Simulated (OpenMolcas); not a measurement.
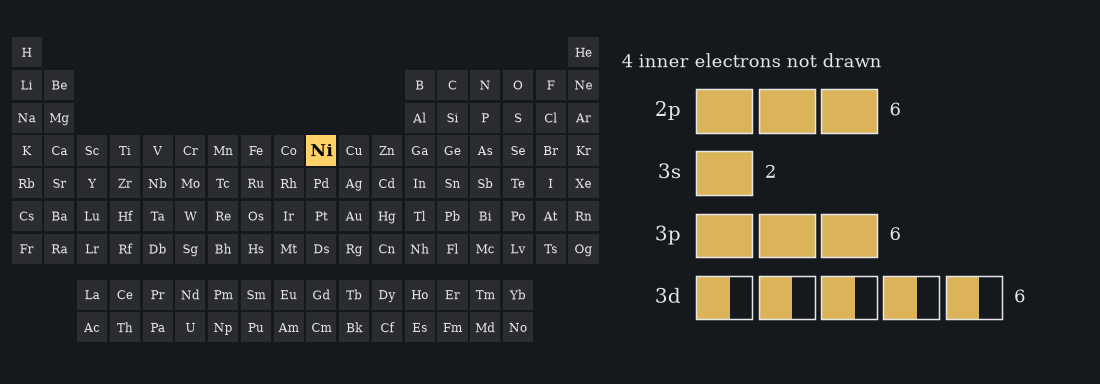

Left, the place of nickel in the periodic table; right, the outer shells of the leading configuration of the lowest level: a box for each of the 2l + 1 orbitals, shaded by the share of the shell that is filled, with the electron count at the right.

## Run report: Ni⁴⁺, multiconfigurational calculation (part 1 of 2)

System: Ni⁴⁺, among 6 point charges of −2.2 e at 1.67 Å, trigonal prism (D3h), axial distortion 0.86, whose field is part of the energies.
Method: state-averaged CASSCF, active space 6 electrons in the shell 3d, basis ANO-RCC-VDZP, DKH2 scalar Hamiltonian, spin-orbit coupling by RASSI with atomic mean-field integrals (OpenMolcas).

Input file:
```
&GATEWAY
Coord
1

Ni 0.0 0.0 0.0
Basis=ANO-RCC-VDZP
Group=NoSym
NoMove
AngMom=0.0 0.0 0.0
AMFI
XField
6 Angstrom 0
1.122335 0.000000 1.236635 -2.200000
-0.561167 0.971970 1.236635 -2.200000
-0.561167 -0.971970 1.236635 -2.200000
1.122335 0.000000 -1.236635 -2.200000
-0.561167 0.971970 -1.236635 -2.200000
-0.561167 -0.971970 -1.236635 -2.200000
&SEWARD
&RASSCF
FileOrb=start.orb
Symmetry=1
Spin=5
nActEl=6 0 0
Inactive=9
Ras2=5
CIRoot=5 5 1
SDav=5
CIMx=300
Iter=120 100
PrWF=0.3
OrbListing=Nothing
MaxOrb=0
>>> COPY $Project.JobIph JOB001
&RASSCF
FileOrb=start.orb
Symmetry=1
Spin=3
nActEl=6 0 0
Inactive=9
Ras2=5
CIRoot=45 45 1
SDav=45
CIMx=300
Iter=120 100
PrWF=0.3
OrbListing=Nothing
MaxOrb=0
>>> COPY $Project.JobIph JOB002
&RASSCF
FileOrb=start.orb
Symmetry=1
Spin=1
nActEl=6 0 0
Inactive=9
Ras2=5
CIRoot=50 50 1
SDav=50
CIMx=300
Iter=120 100
PrWF=0.3
OrbListing=Nothing
MaxOrb=0
>>> COPY $Project.JobIph JOB003
&RASSI
NrOfJobIphs=3 5 45 50
1 2 3 4 5
1 2 3 4 5 6 7 8 9 10 11 12 13 14 15 16 17 18 19 20 21 22 23 24 25 26 27
28 29 30 31 32 33 34 35 36 37 38 39 40 41 42 43 44 45
1 2 3 4 5 6 7 8 9 10 11 12 13 14 15 16 17 18 19 20 21 22 23 24 25 26 27
28 29 30 31 32 33 34 35 36 37 38 39 40 41 42 43 44 45 46 47 48 49 50
IphNames
JOB001
JOB002
JOB003
EJob
SpinOrbit
DIPRint=1.0
SOCoupling=1000.0
Subsets=2
Property=9
'ANGMOM' 1 'ANGMOM' 2 'ANGMOM' 3 'MLTPL  1' 1 'MLTPL  1' 2 'MLTPL  1' 3
'AMFI' 1 'AMFI' 2 'AMFI' 3
SOProperty=3
'ANGMOM' 1 'ANGMOM' 2 'ANGMOM' 3
```

The file start.orb holds starting orbitals from an earlier step. A driver script formed the levels outside the program, from RASSI's spin-orbit matrix and the active-space energies, averaged over the components of each term or state.

Launched with:
```bash
OMP_NUM_THREADS=1 MOLCAS_MEM=1689 MOLCAS_PROJECT=a pymolcas a.inp > a.log  # once for each step of the input, in one work folder
```

The program's output (extracts):
```
--- SEWARD ---
Basis set label: NI.ANO-RCC...5S4P2D1F.

      Electronic valence basis set:
      ------------------
      Associated Effective Charge  28.000000 au
      Associated Actual Charge     28.000000 au
      Nuclear Model: Point charge

      Shell  nPrim  nBasis  Cartesian Spherical Contaminant
         s      21       5        X
         p      15       4        X
         d      10       2                 X
         f       6       1                 X
                  Relativistic Douglas-Kroll-Hess integrals:
                    - DKH order of Hamiltonian: 2
                    - DKH order of Properties : 0
                  Atomic mean-field integrals
--- RASSCF ---
Wave function specifications:
      -----------------------------

      Number of closed shell electrons          18
      Number of electrons in active shells       6
      Max number of holes in RAS1 space          0
      Max nr of electrons in RAS3 space          0
      Number of inactive orbitals                9
      Number of active orbitals                  5
      Number of secondary orbitals              20
      Spin quantum number                      2.0
      State symmetry                             1
Orbital specifications:
      -----------------------

      Symmetry species                           1
                                                 a
      Frozen orbitals                            0
      Inactive orbitals                          9
      Active orbitals                            5
      RAS1 orbitals                              0
      RAS2 orbitals                              5
      RAS3 orbitals                              0
      Secondary orbitals                        20
      Deleted orbitals                           0
      Number of basis functions                 34
      Number of CSFs                             5
      Number of root(s) required                 5
      Iter CI   SX   CI       RASSCF       Energy    max ROT     max BLB   max BLB  Level Ln srch  Step   QN
          iter iter root      energy       change     param      element    value   shift minimum  type update
 Nr of preliminary CI iterations:   1
      Total energies have been shifted. Add                -1000.00 au
        1   1    8    0  -530.87425557    0.00E+00   2.14E-01*  11  24 1  8.86E-01*  0.00   0.00    SX    NO
        2   1    9    0  -531.69899931   -8.25E-01* -4.09E-02    7  20 1  4.13E-01*  0.47   0.00    SX    NO
        3   1    8    0  -531.74484090   -4.58E-02* -2.21E-02    9  22 1 -6.95E-02*  0.30   0.00    SX    NO
        4   1    8    0  -531.74970237   -4.86E-03* -8.45E-03    7  20 1  4.71E-02*  0.36   0.00    SX    NO
        5   1    8    0  -531.75060461   -9.02E-04* -2.64E-03    9  22 1 -1.79E-02*  0.33   0.71    QN   YES
        6   1    6    0  -531.75080349   -1.99E-04* -5.28E-04   12  15 1  4.74E-04*  0.34   1.01    QN   YES
        7   1    6    0  -531.75080412   -6.25E-07* -2.02E-04   12  15 1  1.37E-04*  0.34   1.35    QN   YES
        8   1    4    0  -531.75080417   -5.05E-08*  4.97E-06   12  25 1 -1.39E-05   0.34   1.01    QN   YES
        9   1    3    0  -531.75080417   -1.62E-10  -1.19E-06   12  25 1 -2.76E-06   0.34   1.24    QN   YES
      Convergence after  9 iterations
       10   1    3    0  -531.75080417   -9.32E-12  -1.19E-06    9  22 1  1.13E-07   0.34   1.24    QN   YES
      Natural orbitals and occupation numbers for root  1
      sym 1:   2.000000   1.000000   1.000000   1.000000   1.000000
      Natural orbitals and occupation numbers for root  2
      sym 1:   1.000000   1.000000   1.000000   1.000000   2.000000
      Natural orbitals and occupation numbers for root  3
      sym 1:   1.000000   1.000000   2.000000   1.000000   1.000000
::    RASSCF root number  1 Total energy:  -1531.78929450
::    RASSCF root number  2 Total energy:  -1531.78929450
::    RASSCF root number  3 Total energy:  -1531.72856760
::    RASSCF root number  4 Total energy:  -1531.72343213
::    RASSCF root number  5 Total energy:  -1531.72343210
--- RASSCF ---
Wave function specifications:
      -----------------------------

      Number of closed shell electrons          18
      Number of electrons in active shells       6
      Max number of holes in RAS1 space          0
      Max nr of electrons in RAS3 space          0
      Number of inactive orbitals                9
      Number of active orbitals                  5
      Number of secondary orbitals              20
      Spin quantum number                      1.0
      State symmetry                             1
Orbital specifications:
      -----------------------

      Symmetry species                           1
                                                 a
      Frozen orbitals                            0
      Inactive orbitals                          9
      Active orbitals                            5
      RAS1 orbitals                              0
      RAS2 orbitals                              5
      RAS3 orbitals                              0
      Secondary orbitals                        20
      Deleted orbitals                           0
      Number of basis functions                 34
      Number of CSFs                            45
      Number of root(s) required                45
      Iter CI   SX   CI       RASSCF       Energy    max ROT     max BLB   max BLB  Level Ln srch  Step   QN
          iter iter root      energy       change     param      element    value   shift minimum  type update
 Nr of preliminary CI iterations:   1
      Total energies have been shifted. Add                -1000.00 au
        1   1    8    0  -531.54859464    0.00E+00   7.79E-03   11  24 1 -2.44E-02*  0.33   0.00    SX    NO
        2   1    8    0  -531.54935666   -7.62E-04* -1.82E-03    9  22 1 -1.76E-02*  0.31   0.00    SX    NO
        3   1    8    0  -531.54944593   -8.93E-05* -1.12E-03    8  21 1  4.52E-03*  0.32   0.00    SX    NO
        4   1    7    0  -531.54946188   -1.60E-05*  4.64E-04    9  22 1 -2.77E-03*  0.32   0.00    SX    NO
        5   1    6    0  -531.54946503   -3.15E-06*  1.48E-04    7  20 1  1.10E-03*  0.32   0.69    QN   YES
        6   1    5    0  -531.54946584   -8.12E-07* -2.62E-05    9  22 1 -2.25E-05   0.32   1.01    QN   YES
        7   1    5    0  -531.54946585   -1.88E-09  -1.35E-05    9  22 1 -7.95E-06   0.32   1.48    QN   YES
      Convergence after  7 iterations
        8   1    5    0  -531.54946585   -2.33E-10  -1.35E-05    8  21 1  7.30E-07   0.32   1.48    QN   YES
      Natural orbitals and occupation numbers for root  1
      sym 1:   1.595623   0.499043   1.788116   0.830920   1.286298
      Natural orbitals and occupation numbers for root  2
      sym 1:   1.595609   0.830918   1.286305   0.499044   1.788124
      Natural orbitals and occupation numbers for root  3
      sym 1:   1.476168   0.788544   1.476170   0.788542   1.470576
::    RASSCF root number  1 Total energy:  -1531.65094474
::    RASSCF root number  2 Total energy:  -1531.65094473
::    RASSCF root number  3 Total energy:  -1531.64717930
::    RASSCF root number  4 Total energy:  -1531.64716873
::    RASSCF root number  5 Total energy:  -1531.64427858
::    RASSCF root number  6 Total energy:  -1531.64427858
::    RASSCF root number  7 Total energy:  -1531.64257934
::    RASSCF root number  8 Total energy:  -1531.63917940
::    RASSCF root number  9 Total energy:  -1531.63917940
::    RASSCF root number 10 Total energy:  -1531.61846648
::    RASSCF root number 11 Total energy:  -1531.61846648
::    RASSCF root number 12 Total energy:  -1531.61469258
::    RASSCF root number 13 Total energy:  -1531.61469258
::    RASSCF root number 14 Total energy:  -1531.61269271
::    RASSCF root number 15 Total energy:  -1531.61058315
::    RASSCF root number 16 Total energy:  -1531.61054370
::    RASSCF root number 17 Total energy:  -1531.60874766
::    RASSCF root number 18 Total energy:  -1531.60874766
::    RASSCF root number 19 Total energy:  -1531.60261568
::    RASSCF root number 20 Total energy:  -1531.59605831
::    RASSCF root number 21 Total energy:  -1531.59605831
::    RASSCF root number 22 Total energy:  -1531.58555731
::    RASSCF root number 23 Total energy:  -1531.58555731
::    RASSCF root number 24 Total energy:  -1531.57973060
::    RASSCF root number 25 Total energy:  -1531.57896152
::    RASSCF root number 26 Total energy:  -1531.57896152
::    RASSCF root number 27 Total energy:  -1531.57515312
::    RASSCF root number 28 Total energy:  -1531.57515311
::    RASSCF root number 29 Total energy:  -1531.56363307
::    RASSCF root number 30 Total energy:  -1531.56358429
--- RASSCF ---
Wave function specifications:
      -----------------------------

      Number of closed shell electrons          18
      Number of electrons in active shells       6
      Max number of holes in RAS1 space          0
      Max nr of electrons in RAS3 space          0
      Number of inactive orbitals                9
      Number of active orbitals                  5
      Number of secondary orbitals              20
      Spin quantum number                      0.0
      State symmetry                             1
Orbital specifications:
      -----------------------

      Symmetry species                           1
                                                 a
      Frozen orbitals                            0
      Inactive orbitals                          9
      Active orbitals                            5
      RAS1 orbitals                              0
      RAS2 orbitals                              5
      RAS3 orbitals                              0
      Secondary orbitals                        20
      Deleted orbitals                           0
      Number of basis functions                 34
      Number of CSFs                            50
      Number of root(s) required                50
      Iter CI   SX   CI       RASSCF       Energy    max ROT     max BLB   max BLB  Level Ln srch  Step   QN
          iter iter root      energy       change     param      element    value   shift minimum  type update
 Nr of preliminary CI iterations:   1
      Total energies have been shifted. Add                -1000.00 au
        1   1    8    0  -531.44923339    0.00E+00   3.85E-03   11  24 1 -1.20E-02*  0.31   0.00    SX    NO
        2   1    8    0  -531.44942367   -1.90E-04*  9.27E-04    9  22 1 -8.96E-03*  0.30   0.00    SX    NO
        3   1    7    0  -531.44944712   -2.34E-05* -5.75E-04    7  20 1  2.40E-03*  0.31   0.00    SX    NO
        4   1    7    0  -531.44945149   -4.37E-06* -2.43E-04    9  22 1 -1.47E-03*  0.30   0.00    SX    NO
        5   1    6    0  -531.44945240   -9.02E-07* -7.83E-05    8  21 1  6.02E-04*  0.31   0.69    QN   YES
        6   1    5    0  -531.44945264   -2.42E-07*  2.34E-05   14  16 1  1.42E-05   0.31   1.01    QN   YES
        7   1    5    0  -531.44945264   -1.04E-09   1.40E-05   14  16 1  5.25E-06   0.31   1.56    QN   YES
      Convergence after  7 iterations
        8   1    5    0  -531.44945264   -1.61E-10   1.40E-05    7  20 1  4.66E-07   0.31   1.56    QN   YES
      Natural orbitals and occupation numbers for root  1
      sym 1:   0.397499   0.397499   1.739324   1.739324   1.726356
      Natural orbitals and occupation numbers for root  2
      sym 1:   0.905924   0.492877   1.857126   1.636848   1.107224
      Natural orbitals and occupation numbers for root  3
      sym 1:   0.492878   0.905924   1.107209   1.636900   1.857089
::    RASSCF root number  1 Total energy:  -1531.60268030
::    RASSCF root number  2 Total energy:  -1531.59522007
::    RASSCF root number  3 Total energy:  -1531.59522007
::    RASSCF root number  4 Total energy:  -1531.58189790
::    RASSCF root number  5 Total energy:  -1531.58189790
::    RASSCF root number  6 Total energy:  -1531.58021047
::    RASSCF root number  7 Total energy:  -1531.58019560
::    RASSCF root number  8 Total energy:  -1531.57090088
::    RASSCF root number  9 Total energy:  -1531.57090088
::    RASSCF root number 10 Total energy:  -1531.56521032
::    RASSCF root number 11 Total energy:  -1531.55146317
::    RASSCF root number 12 Total energy:  -1531.55146317
::    RASSCF root number 13 Total energy:  -1531.54443518
::    RASSCF root number 14 Total energy:  -1531.54440010
::    RASSCF root number 15 Total energy:  -1531.54124765
::    RASSCF root number 16 Total energy:  -1531.54124765
::    RASSCF root number 17 Total energy:  -1531.53072518
::    RASSCF root number 18 Total energy:  -1531.53072513
::    RASSCF root number 19 Total energy:  -1531.52835226
::    RASSCF root number 20 Total energy:  -1531.52835226
::    RASSCF root number 21 Total energy:  -1531.52460811
::    RASSCF root number 22 Total energy:  -1531.52460811
::    RASSCF root number 23 Total energy:  -1531.51147408
::    RASSCF root number 24 Total energy:  -1531.50043422
::    RASSCF root number 25 Total energy:  -1531.50043422
::    RASSCF root number 26 Total energy:  -1531.49879479
::    RASSCF root number 27 Total energy:  -1531.49879479
::    RASSCF root number 28 Total energy:  -1531.49016379
::    RASSCF root number 29 Total energy:  -1531.48685290
::    RASSCF root number 30 Total energy:  -1531.47291079
```

(Continued in part 2.) Outcome of the run: converged.

The OpenMolcas run behind this took 20 s (wall time) on one thread of Arm Neoverse V2. The host was shared, so the time is rough.
